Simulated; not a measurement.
# Single-point calculation of NaCu12 (part 1 of 2)

- system: NaCu12 (slab, 13 atoms in the cell)
- method: DFT, PBE, plane waves, PAW, PAW set soft_1, no spin polarisation

The structure derives from an entry of the Crystallography Open Database. Figures and captions count atoms from 1; the log counts them from 0 in places.

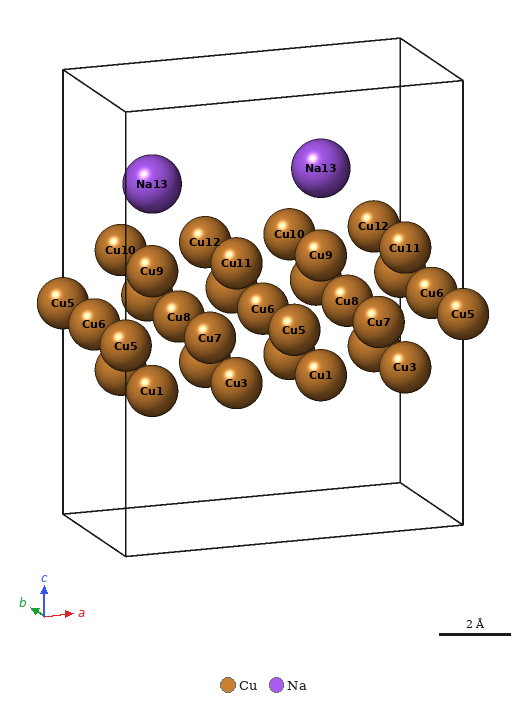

Figure 1. The structure as given in the input (spheres-only view of the 2 × 1 repeat of the cell, with the vacuum cut short, seen slightly off an axis; atoms are numbered from 1 in the order of the input). An atom can appear more than once, as a periodic image.

Input
```yaml
crystal:
  lattice:
    - [5.1319544654, 0.0, 0.0]
    - [0.0, 5.1319544654, 0.0]
    - [0.0, 0.0, 19.027931415]
  atoms:
    - { symbol: Cu, position: [0.25, 0.25, 0.2102172807] }
    - { symbol: Cu, position: [0.25, 0.75, 0.2102172807] }
    - { symbol: Cu, position: [0.75, 0.25, 0.2102172807] }
    - { symbol: Cu, position: [0.75, 0.75, 0.2102172807] }
    - { symbol: Cu, position: [0.0, 0.0, 0.3029241254] }
    - { symbol: Cu, position: [0.0, 0.5, 0.3029241254] }
    - { symbol: Cu, position: [0.5, 0.0, 0.3029241254] }
    - { symbol: Cu, position: [0.5, 0.5, 0.3029241254] }
    - { symbol: Cu, position: [0.25, 0.25, 0.3956253179] }
    - { symbol: Cu, position: [0.25, 0.75, 0.3956253179] }
    - { symbol: Cu, position: [0.75, 0.25, 0.3956253179] }
    - { symbol: Cu, position: [0.75, 0.75, 0.3956253179] }
    - { symbol: Na, position: [0.25, 0.25, 0.5306562176] }
basis:
  ecutwfc: 420
kpoints:
  mp_grid: { grid: [5, 5, 1] }
hamiltonian:
  xc: pbe
  pseudopotentials: { kind: paw, paw: { folder: soft_1 } }
scf:
  occupations: { method: gaussian, width: 0.1 }
  mixing: { algorithm: anderson, beta: 0.1 }
output:
  forces: true
  eigenvalues: true
efield:
  axis: 3
  dipole_correction: true
  ramp_width: 0.04
```

Launched with:
```bash
dft run input.yaml --threads 8 --pin off --max-ram 22528MiB --backend cpu --events-out ev --progress --plain --runs-dir out
```

Output
```
Engine: dft, aarch64-unknown-linux-gnu
Pseudopotentials: kind: paw
Pseudopotential: Cu, paw, valence charge 19, recommended cutoff 420 eV (normal), [file]
Pseudopotential: Na, paw, valence charge 9, recommended cutoff 420 eV (normal), [file]
Functional definition: PBE
  parameter kappa = 0.804
  parameter beta = 0.06672455060314922
  exchange = pbe_x(kappa = kappa, mu = beta*pi^2/3)
  correlation = pbe_c(beta = beta)
Crystal: 13 atoms, lattice volume = 501.138 Å³
Basis set: ecut = 420 eV, 9751 PW (Γ), exchange–correlation on 72×72×256 points (8 copies of the dense FFT grid, shifted against one another)
Bands: 143, of which v1, the nominal top of the filled ones, is band 119 counted from 1 (118 counted from 0)
Symmetry: 8 space group operations
Space group: P4mm (ITA 99), of the structure as read, at distance tolerance 7.9e-5 Å
k-points: 6 of 25
Non-local potential: Cu, projectors of the file, l = 0: 3, l = 1: 2, l = 2: 3, l = 3: 1
Non-local potential: Na, projectors of the file, l = 0: 3, l = 1: 2, l = 2: 1
PAW form: soft (Blöchl's): semilocal exchange-correlation on the pseudo side does not see the compensation charge
PAW one-centre angular grid: Cu, 590 points (default); XC on 64 Gauss nodes
PAW one-centre angular grid: Na, 110 points (default); XC on 64 Gauss nodes
Initial density: superposition of atomic densities (neutral atoms: chi_scale 0, normalization atom)
Initial wavefunctions: pseudopotential atomic-orbital guess
Functional: x = pbe(κ = 0.804, μ = 0.2195149727645171), c = pbe(β = 0.06672455060314922)
SCF iter   1: F=—  HF=-80993.546075 eV  |F-HF|=—  |Δ(HF+E_count)|=         —  Δρ=1.25e-1  dr2=4.93e1  ethr=3.10e-3  p=0.000 e·Å  D=1.03e-4 V/Å  ΔV_dip=-0.00 eV  dr2_dipole=3.17e-1  V_vac-E_F(+/−)=4.30/4.31 eV  ⟨swp⟩=9.5  Hψ=3828  notcnv=0  defer=13
efield: sawtooth ramp at fractional position 0.8504 (placed from the atoms, in the widest stretch of the axis that holds none; the zero of the levels goes with the place), width 0.0400; the density the first Hamiltonian is built on has a dipole p = 0.000 e·Å; the dipole correction subtracts the counter field D = 1.03e-4 V/Å, which shifts the + side's vacuum level by -0.00 eV against the − side's; the planar-averaged density in the ramp window peaks in size at 5.6e-5 e/Å³
preconditioner: auto → LDOS  [metal: Δε(μ)=0.027 eV  Ē_g=7.721 eV  σ=0.100 eV  W_gap=0.15  n_scr=110 (ndim 8)  ℏωp=19.6 eV  f_vac=0.619  D(μ)=8.61/eV (n_scr^D=50)  β=0.1 kept]
SCF iter   2: F=—  HF=-80988.474672 eV  |F-HF|=—  |Δ(HF+E_count)|=    5.07e0  Δρ=8.43e-2  dr2=2.37e1  ethr=3.10e-3  p=0.042 e·Å  D=1.53e-2 V/Å  ΔV_dip=-0.29 eV  dr2_dipole=3.37e-1  V_vac-E_F(+/−)=4.04/4.33 eV  ⟨swp⟩=2.0  Hψ=1406  notcnv=0  defer=95  κ⁻¹=1.0e0(r=1)
SCF iter   3: F=—  HF=-80984.435336 eV  |F-HF|=—  |Δ(HF+E_count)|=    4.04e0  Δρ=1.31e-2  dr2=1.19e0  ethr=3.10e-3  p=0.161 e·Å  D=5.80e-2 V/Å  ΔV_dip=-1.10 eV  dr2_dipole=3.02e-1  V_vac-E_F(+/−)=3.18/4.28 eV  ⟨swp⟩=2.5  Hψ=1438  notcnv=0  defer=92  κ⁻¹=2.6e-4(r=2)
SCF iter   4: F=—  HF=-80984.239070 eV  |F-HF|=—  |Δ(HF+E_count)|=   1.96e-1  Δρ=1.14e-2  dr2=9.90e-1  ethr=5.03e-4  p=0.206 e·Å  D=7.43e-2 V/Å  ΔV_dip=-1.41 eV  dr2_dipole=1.72e-1  V_vac-E_F(+/−)=2.84/4.25 eV  ⟨swp⟩=2.0  Hψ=1126  notcnv=0  defer=94  κ⁻¹=8.2e-5(r=3)
SCF iter   5: F=—  HF=-80984.048448 eV  |F-HF|=—  |Δ(HF+E_count)|=   1.91e-1  Δρ=8.26e-3  dr2=8.11e-1  ethr=4.18e-4  p=0.311 e·Å  D=1.12e-1 V/Å  ΔV_dip=-2.14 eV  dr2_dipole=3.92e-4  V_vac-E_F(+/−)=2.07/4.21 eV  ⟨swp⟩=2.7  Hψ=820  notcnv=0  defer=94  κ⁻¹=3.2e-5(r=4)
SCF iter   6: F=—  HF=-80984.104840 eV  |F-HF|=—  |Δ(HF+E_count)|=   5.64e-2  Δρ=7.56e-3  dr2=4.28e-1  ethr=3.42e-4  p=0.268 e·Å  D=9.66e-2 V/Å  ΔV_dip=-1.84 eV  dr2_dipole=7.23e-2  V_vac-E_F(+/−)=2.43/4.27 eV  ⟨swp⟩=2.0  Hψ=799  notcnv=0  defer=94  κ⁻¹=3.2e-5(r=5)
SCF iter   7: F=—  HF=-80984.067085 eV  |F-HF|=—  |Δ(HF+E_count)|=   3.78e-2  Δρ=4.43e-3  dr2=1.06e-1  ethr=1.81e-4  p=0.331 e·Å  D=1.20e-1 V/Å  ΔV_dip=-2.27 eV  dr2_dipole=1.06e-2  V_vac-E_F(+/−)=2.07/4.35 eV  ⟨swp⟩=2.3  Hψ=1318  notcnv=0  defer=94  κ⁻¹=1.1e-6(r=6)
SCF iter   8: F=—  HF=-80984.070456 eV  |F-HF|=—  |Δ(HF+E_count)|=   3.37e-3  Δρ=2.89e-3  dr2=6.08e-2  ethr=4.48e-5  p=0.326 e·Å  D=1.18e-1 V/Å  ΔV_dip=-2.24 eV  dr2_dipole=1.70e-2  V_vac-E_F(+/−)=2.14/4.38 eV  ⟨swp⟩=1.0  Hψ=878  notcnv=0  defer=95  κ⁻¹=8.5e-7(r=7)
SCF iter   9: F=—  HF=-80984.087591 eV  |F-HF|=—  |Δ(HF+E_count)|=   1.71e-2  Δρ=2.00e-3  dr2=1.67e-2  ethr=2.56e-5  p=0.357 e·Å  D=1.29e-1 V/Å  ΔV_dip=-2.45 eV  dr2_dipole=3.77e-4  V_vac-E_F(+/−)=2.04/4.49 eV  ⟨swp⟩=2.0  Hψ=1212  notcnv=0  defer=95  κ⁻¹=1.0e-6(r=7)
SCF iter  10: F=—  HF=-80984.091093 eV  |F-HF|=—  |Δ(HF+E_count)|=   3.50e-3  Δρ=9.99e-4  dr2=1.19e-2  ethr=7.06e-6  p=0.350 e·Å  D=1.26e-1 V/Å  ΔV_dip=-2.40 eV  dr2_dipole=5.32e-3  V_vac-E_F(+/−)=2.12/4.52 eV  ⟨swp⟩=2.0  Hψ=1124  notcnv=0  defer=95  κ⁻¹=5.5e-6(r=7)
SCF iter  11: F=—  HF=-80984.091576 eV  |F-HF|=—  |Δ(HF+E_count)|=   4.83e-4  Δρ=5.64e-4  dr2=3.64e-3  ethr=5.03e-6  p=0.362 e·Å  D=1.31e-1 V/Å  ΔV_dip=-2.49 eV  dr2_dipole=1.52e-4  V_vac-E_F(+/−)=2.05/4.53 eV  ⟨swp⟩=1.8  Hψ=774  notcnv=0  defer=95  κ⁻¹=4.4e-6(r=7)
SCF iter  12: F=—  HF=-80984.095770 eV  |F-HF|=—  |Δ(HF+E_count)|=   4.19e-3  Δρ=6.03e-4  dr2=1.36e-2  ethr=1.54e-6  p=0.362 e·Å  D=1.31e-1 V/Å  ΔV_dip=-2.49 eV  dr2_dipole=5.70e-3  V_vac-E_F(+/−)=2.08/4.57 eV  ⟨swp⟩=2.2  Hψ=1213  notcnv=0  defer=95  κ⁻¹=3.2e-6(r=7)
SCF iter  13: F=—  HF=-80984.094147 eV  |F-HF|=—  |Δ(HF+E_count)|=   1.62e-3  Δρ=3.05e-4  dr2=1.39e-3  ethr=1.54e-6  p=0.379 e·Å  D=1.37e-1 V/Å  ΔV_dip=-2.60 eV  dr2_dipole=1.72e-4  V_vac-E_F(+/−)=1.96/4.56 eV  ⟨swp⟩=2.0  Hψ=1225  notcnv=0  defer=95  κ⁻¹=1.1e-5(r=7)
SCF iter  14: F=—  HF=-80984.094012 eV  |F-HF|=—  |Δ(HF+E_count)|=   1.35e-4  Δρ=1.09e-4  dr2=9.77e-5  ethr=5.87e-7  p=0.379 e·Å  D=1.37e-1 V/Å  ΔV_dip=-2.61 eV  dr2_dipole=1.32e-5  V_vac-E_F(+/−)=1.96/4.57 eV  ⟨swp⟩=2.0  Hψ=933  notcnv=0  defer=95  κ⁻¹=2.8e-6(r=7)
SCF iter  15: F=—  HF=-80984.094022 eV  |F-HF|=—  |Δ(HF+E_count)|=   1.04e-5  Δρ=9.81e-5  dr2=8.76e-5  ethr=4.12e-8  p=0.381 e·Å  D=1.37e-1 V/Å  ΔV_dip=-2.61 eV  dr2_dipole=7.75e-7  V_vac-E_F(+/−)=1.95/4.57 eV  ⟨swp⟩=2.2  Hψ=1233  notcnv=0  defer=95  κ⁻¹=2.6e-5(r=7)
SCF iter  16: F=—  HF=-80984.094048 eV  |F-HF|=—  |Δ(HF+E_count)|=   2.53e-5  Δρ=7.13e-5  dr2=4.26e-5  ethr=3.69e-8  p=0.381 e·Å  D=1.37e-1 V/Å  ΔV_dip=-2.62 eV  dr2_dipole=4.11e-6  V_vac-E_F(+/−)=1.95/4.57 eV  ⟨swp⟩=2.0  Hψ=796  notcnv=0  defer=95  κ⁻¹=7.7e-5(r=7)
SCF iter  17: F=—  HF=-80984.094075 eV  |F-HF|=—  |Δ(HF+E_count)|=   2.75e-5  Δρ=5.92e-5  dr2=2.41e-5  ethr=1.80e-8  p=0.382 e·Å  D=1.38e-1 V/Å  ΔV_dip=-2.62 eV  dr2_dipole=1.99e-7  V_vac-E_F(+/−)=1.94/4.57 eV  ⟨swp⟩=2.0  Hψ=867  notcnv=0  defer=95  κ⁻¹=1.4e-5(r=7)
SCF iter  18: F=—  HF=-80984.094088 eV  |F-HF|=—  |Δ(HF+E_count)|=   1.27e-5  Δρ=4.47e-5  dr2=1.01e-5  ethr=1.02e-8  p=0.383 e·Å  D=1.38e-1 V/Å  ΔV_dip=-2.63 eV  dr2_dipole=4.49e-8  V_vac-E_F(+/−)=1.94/4.57 eV  ⟨swp⟩=2.2  Hψ=1166  notcnv=0  defer=95  κ⁻¹=5.4e-6(r=7)
SCF iter  19: F=—  HF=-80984.094099 eV  |F-HF|=—  |Δ(HF+E_count)|=   1.09e-5  Δρ=2.71e-5  dr2=4.41e-6  ethr=4.27e-9  p=0.383 e·Å  D=1.38e-1 V/Å  ΔV_dip=-2.63 eV  dr2_dipole=9.09e-8  V_vac-E_F(+/−)=1.94/4.57 eV  ⟨swp⟩=2.7  Hψ=1168  notcnv=0  defer=95  κ⁻¹=2.0e-6(r=7)
SCF iter  20: F=—  HF=-80984.094103 eV  |F-HF|=—  |Δ(HF+E_count)|=   4.44e-6  Δρ=1.98e-5  dr2=2.70e-6  ethr=1.86e-9  p=0.383 e·Å  D=1.38e-1 V/Å  ΔV_dip=-2.63 eV  dr2_dipole=1.62e-7  V_vac-E_F(+/−)=1.94/4.57 eV  ⟨swp⟩=2.2  Hψ=1094  notcnv=0  defer=95  κ⁻¹=1.3e-4(r=7)
SCF iter  21: F=—  HF=-80984.094104 eV  |F-HF|=—  |Δ(HF+E_count)|=   1.12e-6  Δρ=1.56e-5  dr2=1.31e-6  ethr=1.14e-9  p=0.384 e·Å  D=1.38e-1 V/Å  ΔV_dip=-2.64 eV  dr2_dipole=7.64e-9  V_vac-E_F(+/−)=1.93/4.57 eV  ⟨swp⟩=2.3  Hψ=1121  notcnv=0  defer=95  κ⁻¹=3.2e-4(r=7)
SCF iter  22: F=—  HF=-80984.094106 eV  |F-HF|=—  |Δ(HF+E_count)|=   1.60e-6  Δρ=1.18e-5  dr2=8.08e-7  ethr=5.51e-10  p=0.384 e·Å  D=1.39e-1 V/Å  ΔV_dip=-2.64 eV  dr2_dipole=5.75e-9  V_vac-E_F(+/−)=1.93/4.57 eV  ⟨swp⟩=2.3  Hψ=910  notcnv=0  defer=95  κ⁻¹=1.4e-4(r=7)
SCF iter  23: F=—  HF=-80984.094107 eV  |F-HF|=—  |Δ(HF+E_count)|=   1.25e-6  Δρ=8.50e-6  dr2=3.67e-7  ethr=3.41e-10  p=0.384 e·Å  D=1.39e-1 V/Å  ΔV_dip=-2.64 eV  dr2_dipole=4.38e-9  V_vac-E_F(+/−)=1.93/4.57 eV  ⟨swp⟩=2.7  Hψ=910  notcnv=0  defer=95  κ⁻¹=3.1e-5(r=7)
SCF iter  24: F=—  HF=-80984.094108 eV  |F-HF|=—  |Δ(HF+E_count)|=   8.71e-7  Δρ=3.73e-6  dr2=1.17e-7  ethr=1.55e-10  p=0.384 e·Å  D=1.39e-1 V/Å  ΔV_dip=-2.64 eV  dr2_dipole=4.09e-9  V_vac-E_F(+/−)=1.93/4.57 eV  ⟨swp⟩=2.8  Hψ=1193  notcnv=0  defer=95  κ⁻¹=7.1e-4(r=7)
SCF iter  25: F=-80984.094108 eV  HF=-80984.094108 eV  |F-HF|=4.94e-8  |Δ(HF+E_count)|=   1.52e-8  Δρ=3.32e-6  dr2=8.48e-8  ethr=4.22e-11  p=0.384 e·Å  D=1.39e-1 V/Å  ΔV_dip=-2.64 eV  dr2_dipole=1.15e-9  V_vac-E_F(+/−)=1.93/4.57 eV  ⟨swp⟩=15.0  Hψ=4030  notcnv=0
WARN: efield: at this solve's end the planar-averaged density reaches 5.73e-5 e/Å³ inside the ramp window [0.7979, 0.9430] (bound 1e-5 e/Å³), and -5.12e-5 e/Å³ on another of its planes; by the running means of the window's planes the mean density over a ramp is at most 2.69e-5 e/Å³, which is held to the bound (the quickstart, § The vacuum guard, A window that rings); the window's nearer edge stands 5.08 Å from this solve's nearest atom along the axis. Its work functions, free energy, forces, stress, dipole, levels and responses can be off, and this figure does not tell by how much. A short vacuum, a low `basis.ecutwfc` or `basis.ecutrho_ratio` and negative occupations (`scf.occupations.method`) can put density there. See the manual's quickstart, § The vacuum guard
SCF 1 converged in 25 iterations: F = -80984.094108 eV  dr2 = 8.48e-8
  greatest PAW one-centre occupation: 1.000 electrons in one spin orbital (limit 2), on the Cu atom at site 3 (counted from 0), in its partial waves of l = 0
```

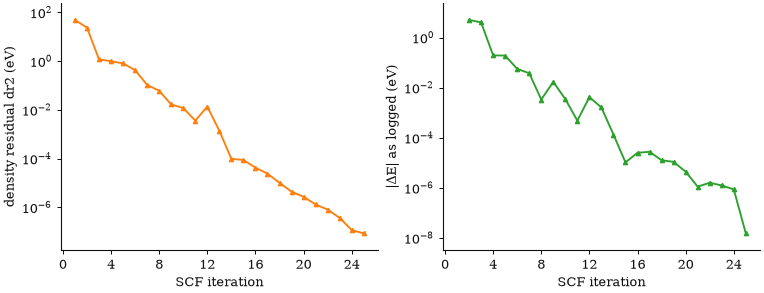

Figure 2. Convergence of the self-consistent field: density residual dr2 and size of the energy change against the SCF iteration. The residual comes down, with one marked jump up, by a factor of about 4, at step 12.

```
SCF converged after 25 iterations
Stability not checked: this state was not tested for a lower state beside it, because the mixer in use, unlike msr1, does not test its closes by its own steps (another_mixer; see scf.mixing.algorithm and scf.lower_state_search)
Free energy (F): -80984.094108 eV
Harris-Foulkes:  -80984.094108 eV  (|F-HF|=4.94e-8)
Internal energy: -80984.065556 eV  (E = F + TS)
E sigma→0 (E₀):  -80984.079832 eV
Entropy (-TS):   -0.028552 eV (-2.196 meV/atom)
Fermi energy:    2.661194 eV
Dipole field:    D = 0.138652 V/Å  (p = 0.383992 e·Å, saw-weighted, corrected)
Work function:   Φ+ = 1.9308 eV   Φ− = 4.5693 eV
Levels:          The Fermi level and band energies are counted from a zero that moves with the ramp; work functions are not
Vacuum region:   at the solve's end the planar-averaged density reaches 5.73e-5 e/Å³ inside the ramp window [0.7979, 0.9430] (bound 1e-5 e/Å³), and -5.12e-5 e/Å³ on another of its planes; by the running means of the window's planes the mean density over a ramp is at most 2.69e-5 e/Å³, which is held to the bound (the quickstart, § The vacuum guard, A window that rings)
--- Per-component energies (eV) ---
  E_band       = -7704.722854
  E_kinetic    = 3245.073219
  E_local      = -360724.924967  (includes V_loc(G=0)·N_el)
  E_nonlocal   = 10990.617929
  E_hartree    = 174447.209032
  E_xc         = -852.485846
  E_vxc        = -1099.569283  (∫ρ·V_xc dr)
  E_paw        = -22100.888227  (= ΣΔE_a)
  E_vpaw       = -9047.206009  (= ΣTr[D̂ρ^β])
  E_aug_tail   = 0.011627  (compensation charges beyond the density's cutoff)
  E_efield     = 0.026621  (sawtooth field / dipole correction)
  E_vefield    = 36.860544  (∫n·V_field dr)
  E_ewald      = 114011.295056
  E_smearing   = -0.028552  (= −TS)
  E_closure    = 0.000000  (closes the sum)
  Σ components = -80984.094108   (vs F -80984.094108, Δ=0.00e0)
```

The run behind this (13 atoms in its input) took 21 s on 8 threads of Arm Neoverse N1, with a peak memory of 2.1 GiB. The host was shared with other jobs. The program was a development build.
